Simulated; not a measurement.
## V_C (−2) in a 90-atom cell of C (Fd-3m)

Aim: the structure, spin and electronic states of V_C in C (Fd-3m) with charge −2. The model is a cell of 90 host atoms with 1 C taken out.

Calculated with an electronic-structure code; plane-wave PAW DFT, PBEsol; relaxation and single points of a defect supercell at fixed charge in a uniform background.

### Step 1. Set-up

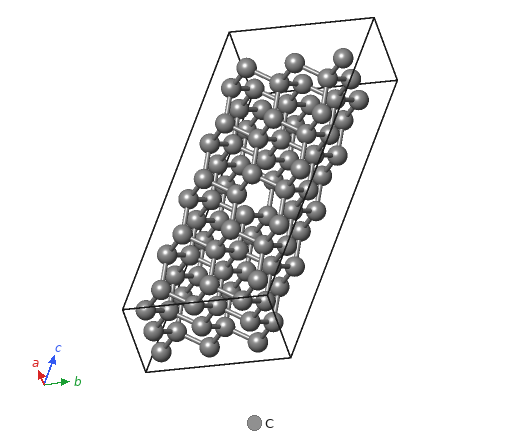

The cell as given, from a free direction (carbon grey).

The cell holds 89 atoms: 89 C. Cell: a = 7.539 Å, b = 7.539 Å, c = 12.564 Å, α = 60.0°, β = 60.0°, γ = 60.0°. It derives from C (space group Fd-3m). Nearest the centre at fractional (0.417, 0.417, 0.450): C46 at 1.54 Å, C54 at 1.54 Å, C74 at 1.54 Å, C45 at 1.54 Å, C73 at 2.51 Å, C44 at 2.51 Å, C53 at 2.51 Å, C18 at 2.51 Å. The cell carries charge −2.

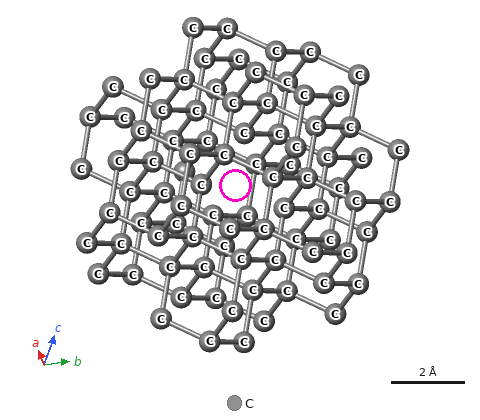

The atoms within 5 Å of the centre. A ring marks the centre wherever it is empty.

Coordinates:

```xyz
89
Lattice="0.0000 5.3306 5.3306 5.3306 0.0000 5.3306 8.8844 8.8844 0.0000" Properties=species:S:1:pos:R:3 pbc="T T T"
C     0.0000    0.0000    0.0000
C     0.8884    0.8884    0.8884
C     1.7769    1.7769    0.0000
C     2.6653    2.6653    0.8884
C     3.5538    3.5538    0.0000
C     4.4422    4.4422    0.8884
C     5.3306    5.3306    0.0000
C     6.2191    6.2191    0.8884
C     7.1075    7.1075    0.0000
C     7.9960    7.9960    0.8884
C     1.7769    0.0000    1.7769
C     2.6653    0.8884    2.6653
C     3.5538    1.7769    1.7769
C     4.4422    2.6653    2.6653
C     5.3306    3.5538    1.7769
C     6.2191    4.4422    2.6653
C     7.1075    5.3306    1.7769
C     7.9960    6.2191    2.6653
C     8.8844    7.1075    1.7769
C     9.7728    7.9960    2.6653
C     3.5538    0.0000    3.5538
C     4.4422    0.8884    4.4422
C     5.3306    1.7769    3.5538
C     6.2191    2.6653    4.4422
C     7.1075    3.5538    3.5538
C     7.9960    4.4422    4.4422
C     8.8844    5.3306    3.5538
C     9.7728    6.2191    4.4422
C    10.6613    7.1075    3.5538
C    11.5497    7.9960    4.4422
C     0.0000    1.7769    1.7769
C     0.8884    2.6653    2.6653
C     1.7769    3.5538    1.7769
C     2.6653    4.4422    2.6653
C     3.5538    5.3306    1.7769
C     4.4422    6.2191    2.6653
C     5.3306    7.1075    1.7769
C     6.2191    7.9960    2.6653
C     7.1075    8.8844    1.7769
C     7.9960    9.7728    2.6653
C     1.7769    1.7769    3.5538
C     2.6653    2.6653    4.4422
C     3.5538    3.5538    3.5538
C     4.4422    4.4422    4.4422
C     5.3306    5.3306    3.5538
C     7.1075    7.1075    3.5538
C     7.9960    7.9960    4.4422
C     8.8844    8.8844    3.5538
C     9.7728    9.7728    4.4422
C     3.5538    1.7769    5.3306
C     4.4422    2.6653    6.2191
C     5.3306    3.5538    5.3306
C     6.2191    4.4422    6.2191
C     7.1075    5.3306    5.3306
C     7.9960    6.2191    6.2191
C     8.8844    7.1075    5.3306
C     9.7728    7.9960    6.2191
C    10.6613    8.8844    5.3306
C    11.5497    9.7728    6.2191
C     0.0000    3.5538    3.5538
C     0.8884    4.4422    4.4422
C     1.7769    5.3306    3.5538
C     2.6653    6.2191    4.4422
C     3.5538    7.1075    3.5538
C     4.4422    7.9960    4.4422
C     5.3306    8.8844    3.5538
C     6.2191    9.7728    4.4422
C     7.1075   10.6613    3.5538
C     7.9960   11.5497    4.4422
C     1.7769    3.5538    5.3306
C     2.6653    4.4422    6.2191
C     3.5538    5.3306    5.3306
C     4.4422    6.2191    6.2191
C     5.3306    7.1075    5.3306
C     6.2191    7.9960    6.2191
C     7.1075    8.8844    5.3306
C     7.9960    9.7728    6.2191
C     8.8844   10.6613    5.3306
C     9.7728   11.5497    6.2191
C     3.5538    3.5538    7.1075
C     4.4422    4.4422    7.9960
C     5.3306    5.3306    7.1075
C     6.2191    6.2191    7.9960
C     7.1075    7.1075    7.1075
C     7.9960    7.9960    7.9960
C     8.8844    8.8844    7.1075
C     9.7728    9.7728    7.9960
C    10.6613   10.6613    7.1075
C    11.5497   11.5497    7.9960
```

Screening for the image-charge correction: ε∞ = 5.87, ε0 = 5.87, from a response run on this crystal (DFPT, PBEsol) at that run's own cell.

The cell's shortest repeat is 7.5 Å.

The run is spin-polarised, with the moment locked to 2 μB.

### Step 2. Relaxing the atoms, PBEsol

Random displacements of about 0.05 Å break the site symmetry at the start, so that the relaxation can reach a distorted minimum if there is one. Forces are taken at one point at (¼, ¼, ¼). The cell holds 2 electrons more than the neutral one, with a uniform background that keeps it neutral on the whole. The moment is locked at 2 μB to get this spin state; other moments, where tried, are runs of their own.

The input, qm2_M2.relax/input.yaml:

```yaml
crystal:
  lattice:
    - [0.0, 1.77688093, 1.77688093]
    - [1.77688093, 0.0, 1.77688093]
    - [1.77688093, 1.77688093, 0.0]
  atoms:
    - { symbol: C, position: [0.0, 0.0, 0.0] }
    - { symbol: C, position: [0.25, 0.25, 0.25] }
  supercell: [3, 3, 5]
  defects: [{ vacancy: 45 }]
total_charge: -2
basis:
  ecutwfc: 420
  xc_grid: 2
hamiltonian:
  xc: pbesol
  pseudopotentials: { kind: paw, paw: { folder: soft_1 }, xc_functional: pbe }
kpoints:
  mp_grid: { grid: [1, 1, 1], shift: [0.25, 0.25, 0.25] }
magnetization:
  spin_polarized: true
  initial_magnetization: 2
  spin_locking: { lock_magnetization: hard }
scf:
  occupations: { method: fixed }
  max_iter: 100
output:
  forces: true
  charged_corrections: { epsilon: 5.87, static_epsilon: 5.87 }
relax:
  f_tol: 0.02
  max_steps: 80
  random_displacement: { amplitude: 0.05, seed: 3000 }
checkpoint:
  write: "../qm2_M2.relax.run"
  compress: false
  write_wavefunctions: true
  write_every: 100000
```

The run is started by

```
$ dft run input.yaml --threads 8 --pin off --max-ram 15073MiB --backend cpu --events-out ev --progress --plain --runs-dir out
```

Numbers of over 12 decimals in the logs are rounded to 6 here.

Output:

```text
[... repeated set-up lines and file paths are left out, and long positions are rounded to six places ...]
Engine: dft, x86_64-unknown-linux-gnu
Pseudopotentials: kind: paw
Pseudopotential: C, paw, valence charge 4, recommended cutoff 420 eV (normal), soft_1/C.paw
Functional definition: PBEsol
  exchange = pbesol_x
  correlation = pbesol_c
Crystal: 89 atoms, lattice volume = 504.914 Å³
Basis set: ecut = 420 eV, 9927 PW (Γ), exchange–correlation on 108×108×180 points (8 copies of the dense FFT grid, shifted against one another)
Bands: 269, of which v1, the nominal top of the filled ones, is band 179 counted from 1 (178 counted from 0)
Symmetry: 1 space group operations
k-points: 1
Non-local potential: C, projectors of the file, l = 0: 2, l = 1: 2, l = 2: 1
PAW form: soft (Blöchl's): semilocal exchange-correlation on the pseudo side does not see the compensation charge
PAW frozen core: C, regenerated for the run's functional, and the local potential with it (the file was generated under x = pbe(κ = 0.804, μ = 0.219515), c = pbe(β = 0.066725))
PAW one-centre angular grid: C, 110 points (default); XC on 64 Gauss nodes
Initial density: superposition of atomic densities (chi_scale 0.1, normalization cell)
Starting moments: Σ|m| = 2 μB on 89 of 89 sites
Initial wavefunctions: pseudopotential atomic-orbital guess
Functional: x = pbesol(κ = 0.804, μ = 0.123457), c = pbesol(β = 0.046)
SCF iter   1: F=—  HF=-21932.294689 eV  |F-HF|=—  |Δ(HF+E_count)|=         —  Δρ=7.05e-2 (↑7.05e-2 ↓6.92e-2)  dr2=7.04e1  dr2_m=5.74e-1  M=2.000 μB ∫|m|=2.003 μB  β_m=0.30  ethr=3.10e-3  ⟨swp⟩=4.0  Hψ=1828  notcnv=0  defer=170
preconditioner: auto → Resta (q_TF=auto, 2.576 Å⁻¹)  ε∞=4.4  [insulator: Δε(μ)=0.293 eV  Ē_g=16.973 eV  n_scr=142 (ndim 8)  ℏωp=31.3 eV  f_vac=0.000  ε∞_Penn≈4.4]
spin=Collinear: Resta preconditioning applied to the charge; magnetization (m = ρ↑ − ρ↓) channel mixes plain (no charge-response kernel on spin).
SCF iter   2: F=—  HF=-21920.095325 eV  |F-HF|=—  |Δ(HF+E_count)|=    1.22e1  Δρ=5.09e-2 (↑5.09e-2 ↓5.02e-2)  dr2=3.67e1  dr2_m=2.97e-1  M=2.000 μB ∫|m|=2.006 μB  β_m=0.65  ethr=3.10e-3  ⟨swp⟩=3.0  Hψ=918  notcnv=0  defer=174
SCF iter   3: F=—  HF=-21906.491391 eV  |F-HF|=—  |Δ(HF+E_count)|=    1.36e1  Δρ=6.11e-3 (↑4.24e-3 ↓6.11e-3)  dr2=4.20e-1  dr2_m=1.68e-2  M=2.000 μB ∫|m|=2.091 μB  β_m=0.66  ethr=3.10e-3  ⟨swp⟩=3.0  Hψ=833  notcnv=0  defer=173
SCF iter   4: F=—  HF=-21906.531688 eV  |F-HF|=—  |Δ(HF+E_count)|=   4.03e-2  Δρ=5.07e-3 (↑2.14e-3 ↓5.07e-3)  dr2=2.61e-1  dr2_m=2.12e-2  M=2.000 μB ∫|m|=2.103 μB  β_m=0.64  ethr=1.17e-4  ⟨swp⟩=3.0  Hψ=626  notcnv=0  defer=176
SCF iter   5: F=—  HF=-21906.544628 eV  |F-HF|=—  |Δ(HF+E_count)|=   1.29e-2  Δρ=2.99e-3 (↑1.24e-3 ↓2.99e-3)  dr2=1.00e-1  dr2_m=6.74e-3  M=2.000 μB ∫|m|=2.106 μB  β_m=0.56  ethr=7.29e-5  ⟨swp⟩=3.0  Hψ=434  notcnv=0  defer=176
SCF iter   6: F=—  HF=-21906.544605 eV  |F-HF|=—  |Δ(HF+E_count)|=   2.37e-5  Δρ=1.07e-3 (↑6.08e-4 ↓1.07e-3)  dr2=1.19e-2  dr2_m=7.82e-4  M=2.000 μB ∫|m|=2.111 μB  β_m=0.60  ethr=2.80e-5  ⟨swp⟩=2.0  Hψ=374  notcnv=0  defer=176
SCF iter   7: F=—  HF=-21906.546013 eV  |F-HF|=—  |Δ(HF+E_count)|=   1.41e-3  Δρ=3.46e-4 (↑2.22e-4 ↓3.46e-4)  dr2=1.24e-3  dr2_m=9.73e-5  M=2.000 μB ∫|m|=2.115 μB  β_m=0.74  ethr=3.31e-6  ⟨swp⟩=2.0  Hψ=423  notcnv=0  defer=176
SCF iter   8: F=—  HF=-21906.546441 eV  |F-HF|=—  |Δ(HF+E_count)|=   4.28e-4  Δρ=7.26e-5 (↑5.19e-5 ↓7.26e-5)  dr2=4.36e-5  dr2_m=7.24e-6  M=2.000 μB ∫|m|=2.117 μB  β_m=0.86  ethr=3.45e-7  ⟨swp⟩=3.0  Hψ=908  notcnv=0  defer=170
SCF iter   9: F=—  HF=-21906.546461 eV  |F-HF|=—  |Δ(HF+E_count)|=   2.01e-5  Δρ=3.42e-5 (↑1.02e-5 ↓3.42e-5)  dr2=1.04e-5  dr2_m=1.44e-6  M=2.000 μB ∫|m|=2.118 μB  β_m=0.81  ethr=2.79e-9  ⟨swp⟩=4.0  Hψ=1298  notcnv=0
SCF iter  10: F=-21906.546460 eV  HF=-21906.546461 eV  |F-HF|=6.91e-7  |Δ(HF+E_count)|=   3.27e-7  Δρ=1.03e-5 (↑2.21e-6 ↓1.03e-5)  dr2=9.86e-7  dr2_m=1.36e-7  M=2.000 μB ∫|m|=2.119 μB  ethr=2.79e-9  ⟨swp⟩=3.5  Hψ=1013  notcnv=0
SCF 1 converged in 10 iterations: F = -21906.546460 eV  dr2 = 9.86e-7
  greatest PAW one-centre occupation: 0.684 electrons in one spin orbital (limit 2), on the C atom at site 53 (counted from 0), in its partial waves of l = 0
relax step   1: F+E_penalty+E_count = -21906.54645997 eV  Δ(F+E_penalty+E_count) = +0.000e0 eV  max|allowed force component| = 3.747e0 eV/Å  Δτ_max = 0.0000 Å  (10 SCF iters, dr2 threshold 1.00e-5 eV, accepted)
[... the SCF cycles and remarks between the steps are left out from here to the last step ...]
relax step   2: F+E_penalty+E_count = -21911.06792801 eV  Δ(F+E_penalty+E_count) = -4.521e0 eV  max|allowed force component| = 1.902e0 eV/Å  Δτ_max = 0.1015 Å  (7 SCF iters, dr2 threshold 1.00e-4 eV, accepted)
relax step   3: F+E_penalty+E_count = -21912.26574642 eV  Δ(F+E_penalty+E_count) = -1.198e0 eV  max|allowed force component| = 3.938e-1 eV/Å  Δτ_max = 0.0604 Å  (7 SCF iters, dr2 threshold 1.00e-4 eV, accepted)
relax step   4: F+E_penalty+E_count = -21912.30479393 eV  Δ(F+E_penalty+E_count) = -3.905e-2 eV  max|allowed force component| = 2.893e-1 eV/Å  Δτ_max = 0.0328 Å  (7 SCF iters, dr2 threshold 9.69e-6 eV, accepted)
relax step   5: F+E_penalty+E_count = -21912.31240081 eV  Δ(F+E_penalty+E_count) = -7.607e-3 eV  max|allowed force component| = 1.980e-1 eV/Å  Δτ_max = 0.0168 Å  (7 SCF iters, dr2 threshold 5.23e-6 eV, accepted)
relax step   6: F+E_penalty+E_count = -21912.31365385 eV  Δ(F+E_penalty+E_count) = -1.253e-3 eV  max|allowed force component| = 1.871e-1 eV/Å  Δτ_max = 0.0098 Å  (6 SCF iters, dr2 threshold 1.84e-5 eV, accepted)
relax step   7: F+E_penalty+E_count = -21912.31871033 eV  Δ(F+E_penalty+E_count) = -5.056e-3 eV  max|allowed force component| = 1.427e-2 eV/Å  Δτ_max = 0.0061 Å  (5 SCF iters, dr2 threshold 1.64e-5 eV, accepted)
iter 1 solved again at ethr=1.72e-10 eV; its pass at ethr=3.10e-3 eV (dr2=6.15e-7 eV) is discarded
SCF iter   1: F=—  HF=-21912.318710 eV  |F-HF|=—  |Δ(HF+E_count)|=         —  Δρ=7.51e-6 (↑7.51e-6 ↓7.38e-6)  dr2=6.16e-7  dr2_m=4.04e-8  M=2.000 μB ∫|m|=2.172 μB  β_m=0.30  ethr=1.72e-10  ⟨swp⟩=1.0  Hψ=1224  notcnv=0  defer=174
SCF iter   2: F=—  HF=-21912.318710 eV  |F-HF|=—  |Δ(HF+E_count)|=   1.18e-8  Δρ=5.62e-6 (↑5.53e-6 ↓5.62e-6)  dr2=2.97e-7  dr2_m=2.74e-8  M=2.000 μB ∫|m|=2.172 μB  β_m=0.65  ethr=1.72e-10  ⟨swp⟩=1.0  Hψ=374  notcnv=0  defer=174
iter 3 did not close the SCF: its close was put off for a magnetic moment that had not settled (scf_convergence_deferred on its scf_iter line)
SCF iter   3: F=-21912.318710 eV  HF=-21912.318711 eV  |F-HF|=5.19e-8  |Δ(HF+E_count)|=   4.89e-8  Δρ=2.30e-6 (↑1.33e-6 ↓2.30e-6)  dr2=7.46e-8  dr2_m=4.68e-9  M=2.000 μB ∫|m|=2.172 μB  β_m=0.60  ethr=2.79e-11  ⟨swp⟩=2.0  Hψ=1386  notcnv=0
iter 4 did not close the SCF: its close was put off for a magnetic moment that had not settled (scf_convergence_deferred on its scf_iter line)
SCF iter   4: F=-21912.318711 eV  HF=-21912.318711 eV  |F-HF|=1.64e-8  |Δ(HF+E_count)|=   3.16e-9  Δρ=1.34e-6 (↑4.53e-7 ↓1.34e-6)  dr2=2.20e-8  dr2_m=1.66e-9  M=2.000 μB ∫|m|=2.172 μB  β_m=0.49  ethr=2.08e-11  ⟨swp⟩=2.0  Hψ=1139  notcnv=0
SCF iter   5: F=-21912.318711 eV  HF=-21912.318711 eV  |F-HF|=4.37e-11  |Δ(HF+E_count)|=   1.45e-9  Δρ=2.73e-7 (↑2.26e-7 ↓2.73e-7)  dr2=6.99e-10  dr2_m=1.00e-10  M=2.000 μB ∫|m|=2.172 μB  ethr=6.15e-12  ⟨swp⟩=1.5  Hψ=944  notcnv=0
SCF 8 converged in 5 iterations: F = -21912.318711 eV  dr2 = 6.99e-10
relax step   8: F+E_penalty+E_count = -21912.31871053 eV  Δ(F+E_penalty+E_count) = -1.968e-7 eV  max|allowed force component| = 1.427e-2 eV/Å  Δτ_max = 0.0000 Å  (5 SCF iters, accepted)
NSCF: frozen V_eff on 1 k-points
the band table was solved once a step of the walk had ended and its energy, with any forces and stress, was formed, with the checks that follow a solve (2716 applications of the Hamiltonian). They found nothing against the state; [...]
SCF converged after 5 iterations
Magnetization: 2.0000 μB (180.0000 up, 178.0000 down)
Absolute magnetization: 2.1740 μB (∫|ρ↑−ρ↓|, with the PAW one-centre terms)
Spin contamination: 0.0082 ħ² per cell (⟨S²⟩ above its minimum at these occupations)
Per-site moments (μB) at R_I (Å): [(0.00138417, 0.634105), (-0.000200968, 0.634915), (0.0025111, 0.635004), [... 86 left out ...]
Free energy (F): -21912.318711 eV
Harris-Foulkes:  -21912.318711 eV  (|F-HF|=4.37e-11)
Internal energy: -21912.318711 eV  (E = F + TS)
E sigma→0 (E₀):  -21912.318711 eV
Fermi energy:    16.006453 (↑ 15.691418, ↓ 16.006453) eV
--- Per-component energies (eV) ---
  E_band       = 1544.566416
  E_kinetic    = 8071.081219
  E_local      = -5116.647976  (includes V_loc(G=0)·N_el)
  E_nonlocal   = 2053.508815
  E_hartree    = 1249.771304
  E_xc         = -4246.443719
  E_vxc        = -5262.299083  (∫ρ·V_xc dr)
  E_paw        = -8555.660904  (= ΣΔE_a)
  E_vpaw       = -700.620899  (= ΣTr[D̂ρ^β])
  E_aug_tail   = 0.001817  (compensation charges beyond the density's cutoff)
  E_ewald      = -15369.807211
  E_core_change = 1.877943  (= ΣΔE_core)
  E_smearing   = -0.000000  (= −TS)
  E_closure    = -0.000000  (closes the sum)
  E_deformation_potential = -43.131913  (in the stress; not in F)
  Σ components = -21912.318711   (vs F -21912.318711, Δ=0.00e0)
--- Forces (eV/Å), atoms counted from 1 ---
  atom   1  C     -0.00092197    -0.00025121    -0.00222229
  atom   2  C      0.00151285     0.00190833     0.00314737
  [... 13 atoms left out ...]
  atom  16  C     -0.00183565    -0.01427039    -0.00342928
  [... 19 atoms left out ...]
  atom  36  C     -0.00464205    -0.00605695    -0.00413627
  [... 1 atom left out ...]
  atom  38  C      0.00041329     0.00249501    -0.00968219
  [... 5 atoms left out ...]
  atom  44  C      0.00332995    -0.00383080     0.00743726
  atom  45  C      0.00866639     0.00969256     0.00471927
  atom  46  C     -0.00451178    -0.00896437    -0.00059202
  [... 7 atoms left out ...]
  atom  54  C     -0.00928897     0.00724735    -0.00200217
  [... 10 atoms left out ...]
  atom  65  C      0.00407622    -0.00029967     0.00214805
  [... 7 atoms left out ...]
  atom  73  C      0.00250572     0.00188799     0.01292657
  atom  74  C      0.00334026    -0.00163575    -0.00550966
  [... 15 atoms left out ...]
  max |Σ_I F_I| component: 7.61e-6 eV/Å
--- Charged-cell corrections in eV (Makov–Payne, q = -2.000 e, ε = 5.870) ---
  F (periodic)     = -21912.318711  (uncorrected; the corrections below are reported, never added to it)
  E_corr1          = +1.671352  (monopole, q²α_M/2εL)
  F Makov-Payne    = -21910.647359  (F + E_corr1; no measured alignment; for a localised charge, not one spread in a band: unchecked)
  no potential alignment in this run, which stands beside a crystal: run the host's input off dft write-host-input, and read the two finished runs by dft place-levels (neither reads a slab, a wire or a sheet, whose cell leaves a vacuum)
--- Band table (eV) ---
  k-point 0 ↑: bands = ["-8.3314", "-7.2063", "-7.0261", "-6.9199", [... 261 left out ...] "23.8119", "23.8548", "23.9229", "23.9790"]
  k-point 0 ↓: bands = ["-8.3199", "-7.1920", "-7.0060", "-6.9009", [... 261 left out ...] "23.8348", "23.8943", "23.9469", "24.0201"]
--- Relaxed structure (8 steps of the walk, 8 accepted, 0 SCFs on fresh bases) ---
  F+E_penalty+E_count = -21912.31871053 eV   max|allowed force component| = 1.427e-2 eV/Å
  atoms:
    - { symbol: C, position: [-5.709999115513131e-6, -6.908395622178153e-5, 0.000350] }
    - { symbol: C, position: [0.083686, 0.083630, 0.050340] }
    [... 13 atoms left out ...]
    - { symbol: C, position: [0.087561, 0.415513, 0.449767] }
    [... 19 atoms left out ...]
    - { symbol: C, position: [0.415631, 0.087453, 0.449757] }
    [... 1 atom left out ...]
    - { symbol: C, position: [0.414243, 0.086270, 0.650705] }
    [... 5 atoms left out ...]
    - { symbol: C, position: [0.415998, 0.415896, 0.252692] }
    - { symbol: C, position: [0.327263, 0.327170, 0.398037] }
    - { symbol: C, position: [0.325444, 0.325326, 0.611366] }
    [... 7 atoms left out ...]
    - { symbol: C, position: [0.330920, 0.684466, 0.395127] }
    [... 10 atoms left out ...]
    - { symbol: C, position: [0.747717, 0.088267, 0.449473] }
    [... 7 atoms left out ...]
    - { symbol: C, position: [0.751307, 0.416596, 0.251072] }
    - { symbol: C, position: [0.684524, 0.330871, 0.395117] }
    [... 15 atoms left out ...]
```

It took 27 s on 8 threads of Intel Xeon 6975P-C (Granite Rapids), shared host; peak memory 1.9 GiB.

Relaxation path:

| step | energy less that of the first step (eV) | largest force component (eV/Å) |
| --- | --- | --- |
| 1 | 0.0000 | 3.7468 |
| 2 | -4.5215 | 1.9015 |
| 3 | -5.7193 | 0.3938 |
| 4 | -5.7583 | 0.2893 |
| 5 | -5.7659 | 0.1980 |
| 6 | -5.7672 | 0.1871 |
| 7 | -5.7722 | 0.0143 |
| 8 | -5.7723 | 0.0143 |

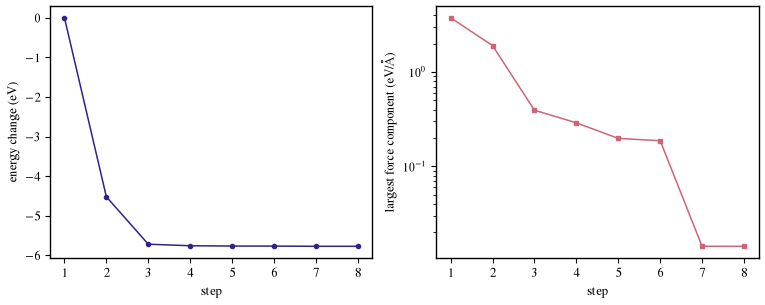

Energy and largest force along the relaxation.

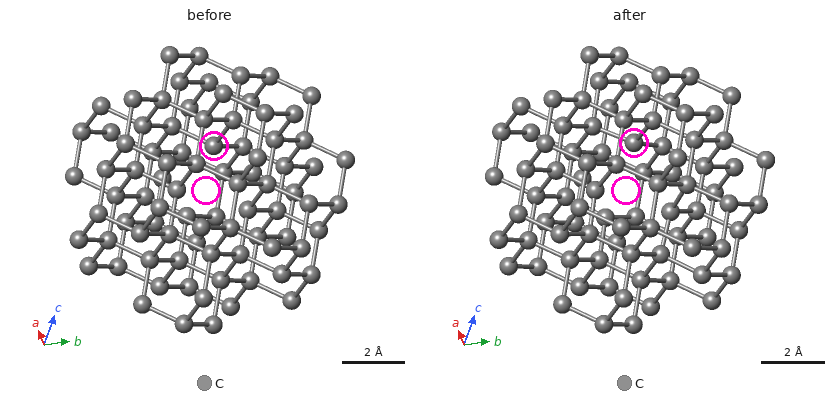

Before and after: the atoms that start within 5 Å of the centre. C46, which moves most, is ringed if it is among them. A ring with no atom in it marks the empty centre.

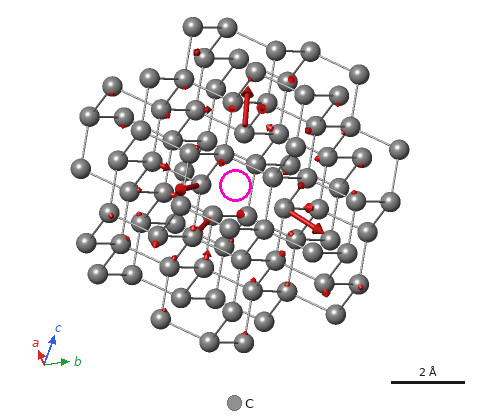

Displacements in the relaxation from the typed sites near the centre, exaggerated, the mean shift taken out; the longest in the cell stands for 0.12 Å. A ring marks the centre wherever it is empty.

The atoms that moved most (Å, from the sites as typed, ahead of the random displacement, the mean shift of all atoms taken out):

| atom | dx | dy | dz | length |
| --- | --- | --- | --- | --- |
| C46 | 0.056 | 0.056 | -0.087 | 0.118 |
| C54 | 0.049 | -0.059 | 0.079 | 0.110 |
| C74 | -0.059 | 0.049 | 0.079 | 0.110 |
| C45 | -0.053 | -0.053 | -0.068 | 0.101 |
| C47 | -0.018 | -0.018 | -0.024 | 0.035 |
| C26 | -0.020 | 0.019 | 0.011 | 0.030 |
| C65 | 0.019 | -0.020 | 0.011 | 0.030 |
| C44 | 0.017 | 0.017 | -0.010 | 0.027 |

The largest force component ends at 0.0143 eV/Å, within the tolerance of 0.02 eV/Å. The energy fell by 5.77 eV, counted from the randomly displaced start.

The atoms nearest to the centre after the run:

| atom | distance (Å) |
| --- | --- |
| C45 | 1.634 |
| C54 | 1.649 |
| C74 | 1.649 |
| C46 | 1.656 |
| C44 | 2.484 |
| C26 | 2.485 |
| C65 | 2.486 |
| C16 | 2.487 |
| C36 | 2.487 |
| C47 | 2.492 |
| C55 | 2.501 |
| C75 | 2.501 |
| C18 | 2.506 |
| C38 | 2.506 |
| C53 | 2.511 |
| C73 | 2.511 |

[end of part 1 of 2]

[Logs are printed without paths, hosts, clocks, repeated set-up lines and the standing remarks that a program may print on its own settings, such as how far it seeks lower states.]

[Hosts, paths, dates, database ids (printed as entryN), source tags and the programs' standing remarks are cut or masked in the printed files.]

[A defect's name tells the site on which it was built; relaxed atoms can leave that site.]

[For some hosts the program warned that the k-mesh of the response run may be too coarse for force constants and the static dielectric constant; such warnings are not shown here.]
